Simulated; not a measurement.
# Single-point calculation of AlAg

The run: single-point calculation of AlAg (R-3m, 4 atoms in the cell). Method and program: DFT PBEsol, scalar-relativistic, plane waves, PAW, no spin polarisation.

The structure derives from an entry of the Crystallography Open Database. Figures and captions count atoms from 1; the log counts them from 0 in places.

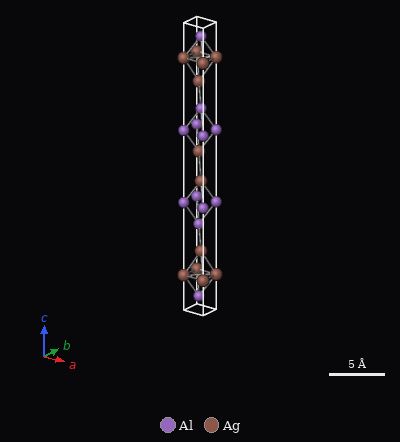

Figure 1. The structure as given in the input (ball-and-stick view of the cell 3 times as large as that of the calculation, set on its symmetry axes, seen slightly off an axis). An atom can appear more than once, as a periodic image.

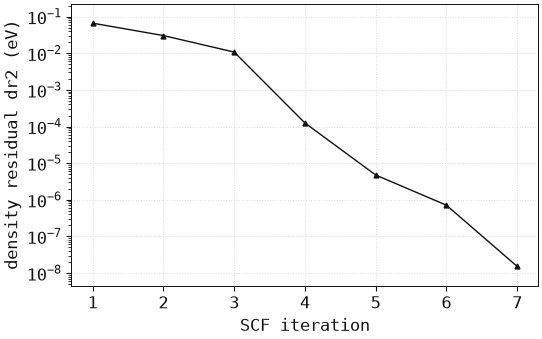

Figure 2. Convergence of the self-consistent field: density residual dr2 against the SCF iteration. The residual falls at every step.

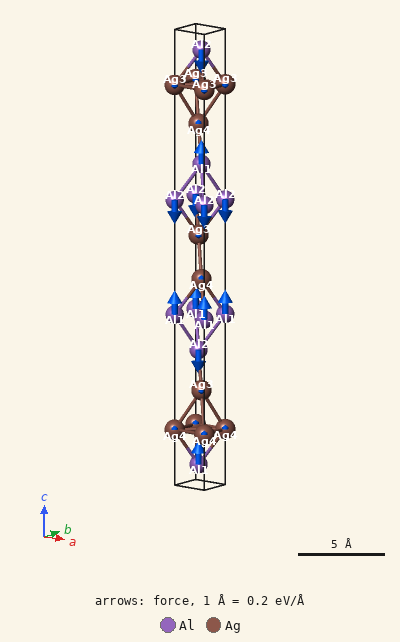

Figure 3. Forces on the atoms as blue arrows (ball-and-stick view of the cell 3 times as large as that of the calculation, set on its symmetry axes, seen at an oblique angle; atoms are numbered from 1 in the order of the input). The largest act on Al1, Al2 (0.29 eV/Å). The geometry is not a stationary point of this energy.

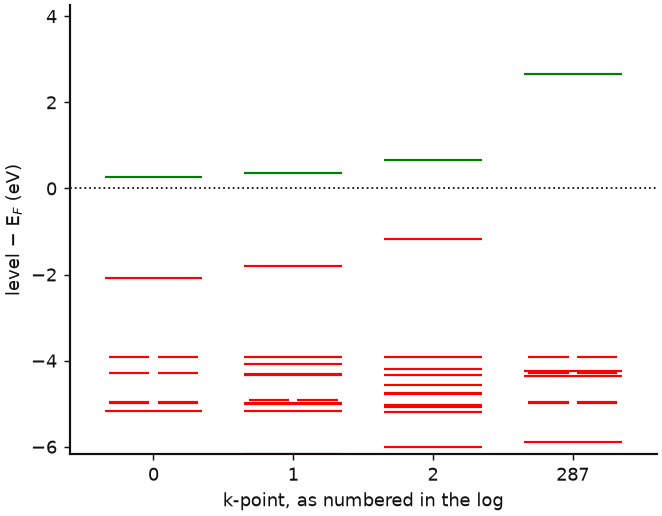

Figure 4. Kohn–Sham levels near the Fermi level (dotted) at the few k-points that the log prints; levels within 0.02 eV of each other stand side by side. The system is metallic on the full mesh.

These pictures come from the run below.

## Input
```yaml
crystal:
  lattice:
    - [1.4877226958, 0.858937099, 8.9613087987]
    - [-1.4877226958, 0.858937099, 8.9613087987]
    - [0.0, -1.7178741978, 8.9613087987]
  atoms:
    - { symbol: Al, position: [0.37457, 0.37457, 0.37457] }
    - { symbol: Al, position: [0.62543, 0.62543, 0.62543] }
    - { symbol: Ag, position: [0.8782, 0.8782, 0.8782] }
    - { symbol: Ag, position: [0.1218, 0.1218, 0.1218] }
basis:
  ecutwfc: 420
  ecutrho_ratio: 4
kpoints:
  mp_grid: { grid: [14, 14, 14] }
hamiltonian:
  xc: pbesol
scf:
  occupations: { method: gaussian, width: 0.05 }
output:
  forces: true
  stress: true
  eigenvalues: true
```

Run as:
```bash
dft run input.yaml --threads 4 --pin off --max-ram 9216MiB --backend cpu --events-out ev --progress --plain --runs-dir out
```

## Log
```
basis.fft_grid_basis auto: the FFT boxes are laid along the combinations [[1, 0, -1], [0, 1, -1], [0, 0, 1]] of the cell's own vectors, 2.975, 2.975 and 9.124 Å long. The dense box has 20×20×64 points. Along the cell's own vectors, as sized, it would have 64×64×64, 10.24 times as many. Of the 12 symmetry operations that the crystal satisfies within crystal.symmetry.tolerance (time reversal apart; of a slab, those that keep its plane) the dense box along the cell's own vectors carries 12, and the one as laid loses 8 of those. basis.fft_grid_basis: typed keeps the cell's own vectors: state it where this run's energies or levels are differenced outside the engine with another run's, or held beside a run that keeps those vectors.
Engine: dft, aarch64-unknown-linux-gnu
Pseudopotentials: kind: paw
Pseudopotential: Al, paw, valence charge 3, recommended cutoff 420 eV (normal), Al.paw
Pseudopotential: Ag, paw, valence charge 19, recommended cutoff 420 eV (normal), Ag.paw
Functional definition: PBEsol
  exchange = pbesol_x
  correlation = pbesol_c
Crystal: 4 atoms, lattice volume = 68.708 Å³
Basis set: ecut = 420 eV, 1295 PW (Γ), FFT grids on a1−a3, a2−a3, a3, exchange–correlation on 40×40×128 points (8 copies of the dense FFT grid, shifted against one another)
Bands: 27, of which v1, the nominal top of the filled ones, is band 22 counted from 1 (21 counted from 0)
Symmetry: 12 space group operations
Space group: R-3m (ITA 166), of the structure as read, at distance tolerance 4.1e-5 Å
k-points: 288 of 2744
Non-local potential: Al, projectors of the file, l = 0: 2, l = 1: 2, l = 2: 1
Non-local potential: Ag, projectors of the file, l = 0: 3, l = 1: 2, l = 2: 2, l = 3: 1
PAW form: soft (Blöchl's): semilocal exchange-correlation on the pseudo side does not see the compensation charge
PAW frozen core: Al, regenerated for the run's functional, and the local potential with it (the file was generated under x = pbe(κ = 0.804, μ = 0.2195149727645171), c = pbe(β = 0.06672455060314922))
PAW frozen core: Ag, regenerated for the run's functional, and the local potential with it (the file was generated under x = pbe(κ = 0.804, μ = 0.2195149727645171), c = pbe(β = 0.06672455060314922))
PAW one-centre angular grid: Al, 110 points (default); XC on 64 Gauss nodes
PAW one-centre angular grid: Ag, 590 points (default); XC on 64 Gauss nodes
Initial density: superposition of atomic densities (neutral atoms: chi_scale 0, normalization atom), corrected by the library's trained network
Initial wavefunctions: pseudopotential atomic-orbital guess
Functional: x = pbesol(κ = 0.804, μ = 0.12345679012345678), c = pbesol(β = 0.046)
SCF iter   1: F=—  HF=-16093.790176 eV  |F-HF|=—  |Δ(HF+E_count)|=         —  Δρ=7.06e-3  dr2=6.65e-2  ethr=1.77e-3  ⟨swp⟩=6.0  Hψ=31877  notcnv=0
preconditioner: auto → Kerker (q_TF=auto, 2.533 Å⁻¹)  [metal: Δε(μ)=0.003 eV  Ē_g=8.288 eV  σ=0.050 eV  W_gap=0.03  n_scr=18 (ndim 8)  ℏωp=23.7 eV  f_vac=0.000  D(μ)=1.77/eV (n_scr^D=6)]
SCF iter   2: F=—  HF=-16093.781000 eV  |F-HF|=—  |Δ(HF+E_count)|=   9.18e-3  Δρ=2.42e-3  dr2=3.05e-2  ethr=1.51e-4  ⟨swp⟩=2.9  Hψ=14080  notcnv=0  defer=113
SCF iter   3: F=—  HF=-16093.778267 eV  |F-HF|=—  |Δ(HF+E_count)|=   2.73e-3  Δρ=1.20e-3  dr2=1.08e-2  ethr=6.93e-5  ⟨swp⟩=1.0  Hψ=7543  notcnv=0  defer=113
SCF iter   4: F=—  HF=-16093.776926 eV  |F-HF|=—  |Δ(HF+E_count)|=   1.34e-3  Δρ=2.81e-4  dr2=1.25e-4  ethr=2.45e-5  ⟨swp⟩=1.7  Hψ=7812  notcnv=0  defer=113
SCF iter   5: F=—  HF=-16093.776923 eV  |F-HF|=—  |Δ(HF+E_count)|=   3.61e-6  Δρ=8.92e-5  dr2=4.74e-6  ethr=2.84e-7  ⟨swp⟩=2.1  Hψ=10928  notcnv=0  defer=113
SCF iter   6: F=—  HF=-16093.776935 eV  |F-HF|=—  |Δ(HF+E_count)|=   1.25e-5  Δρ=2.14e-5  dr2=7.09e-7  ethr=1.08e-8  ⟨swp⟩=2.1  Hψ=11608  notcnv=0  defer=117
SCF iter   7: F=-16093.776935 eV  HF=-16093.776935 eV  |F-HF|=7.92e-9  |Δ(HF+E_count)|=   1.03e-7  Δρ=3.84e-6  dr2=1.51e-8  ethr=2.27e-10  ⟨swp⟩=5.8  Hψ=32068  notcnv=0
SCF 1 converged in 7 iterations: F = -16093.776935 eV  dr2 = 1.51e-8
  greatest PAW one-centre occupation: 1.001 electrons in one spin orbital (limit 2), on the Ag atom at site 3 (counted from 0), in its partial waves of l = 0
SCF converged after 7 iterations
Free energy (F): -16093.776935 eV
Harris-Foulkes:  -16093.776935 eV  (|F-HF|=7.92e-9)
Internal energy: -16093.775119 eV  (E = F + TS)
E sigma→0 (E₀):  -16093.776027 eV
Entropy (-TS):   -0.001817 eV (-0.454 meV/atom)
Fermi energy:    12.389399 eV
--- Per-component energies (eV) ---
  E_band       = -623.394213
  E_kinetic    = 1097.322617
  E_local      = -9322.450514  (includes V_loc(G=0)·N_el)
  E_nonlocal   = 184.212710
  E_hartree    = 4385.552016
  E_xc         = -445.598266
  E_vxc        = -526.338927  (∫ρ·V_xc dr)
  E_paw        = -8576.983185  (= ΣΔE_a)
  E_vpaw       = -827.237423  (= ΣTr[D̂ρ^β])
  E_aug_tail   = 0.000584  (compensation charges beyond the density's cutoff)
  E_ewald      = -3416.514837
  E_core_change = 0.683756  (= ΣΔE_core)
  E_smearing   = -0.001817  (= −TS)
  E_closure    = 0.000000  (closes the sum)
  Σ components = -16093.776935   (vs F -16093.776935, Δ=0.00e0)
--- Forces (eV/Å), atoms counted from 1 ---
  atom   1  Al    -0.00000000     0.00000000     0.28539277
  atom   2  Al     0.00000000    -0.00000000    -0.28539277
  atom   3  Ag    -0.00000000    -0.00000000    -0.04852765
  atom   4  Ag     0.00000000     0.00000000     0.04852765
  max |Σ_I F_I| component: 2.53e-18 eV/Å
--- Stress (GPa, compression-positive) ---
       -4.932613      -0.000000       0.000000
       -0.000000      -4.932613       0.000000
        0.000000       0.000000      -4.642662
  P = ⅓ Tr σ = -4.8360 GPa (-48.360 kbar)
--- Band table (eV; the first three rows and the last of 288) ---
  k-point 0: bands = ["-79.9265", "-79.9206", "-43.4902", "-43.4304", "-43.3524", "-43.3524", "-43.3429", "-43.3429", "2.1626", "4.4379", "5.4256", "6.1624", "7.2201", "7.4019", "7.4019", "7.4278", "7.4278", "8.1095", "8.1095", "8.4667", "8.4667", "10.2981", "12.6545", "20.7111", "20.8397", "22.1816", "22.1816"]
  k-point 1: bands = ["-79.9261", "-79.9204", "-43.4891", "-43.4307", "-43.3565", "-43.3537", "-43.3472", "-43.3439", "2.2754", "4.5324", "5.5612", "6.2265", "7.2244", "7.3719", "7.3990", "7.4652", "7.4783", "8.0596", "8.0899", "8.3063", "8.4695", "10.5858", "12.7478", "20.2905", "20.8376", "21.0183", "21.2152"]
  k-point 2: bands = ["-79.9249", "-79.9195", "-43.4860", "-43.4319", "-43.3680", "-43.3593", "-43.3572", "-43.3466", "2.6112", "4.8056", "5.9360", "6.3889", "7.1904", "7.3050", "7.3655", "7.6041", "7.6458", "7.8267", "8.0604", "8.1851", "8.4737", "11.2126", "13.0417", "18.0871", "20.1692", "20.5641", "20.7780"]
  k-point 287: bands = ["-79.9265", "-79.9207", "-43.4902", "-43.4304", "-43.3524", "-43.3524", "-43.3429", "-43.3429", "2.2494", "3.8863", "5.9084", "6.5087", "7.4019", "7.4019", "7.4278", "7.4278", "8.0270", "8.1093", "8.1093", "8.1561", "8.4670", "8.4670", "15.0407", "16.9926", "22.1822", "22.1822", "22.7850"]
```

## Summary

```csv
quantity,value
outcome,converged
space group (tolerance 0.01 Å),R-3m (166)
electrons treated,44
free energy,−16093.7769 eV
Fermi energy,12.389 eV
gap on the k-point mesh,none (metallic)
pressure,−4.84 GPa
largest force (length of the vector),0.285 eV/Å
hardware,"4 threads of Arm Neoverse V1, 24 GiB of memory available, shared host"
wall time,6.5 s (CPU time 25 s)
peak memory,0.63 GiB
```
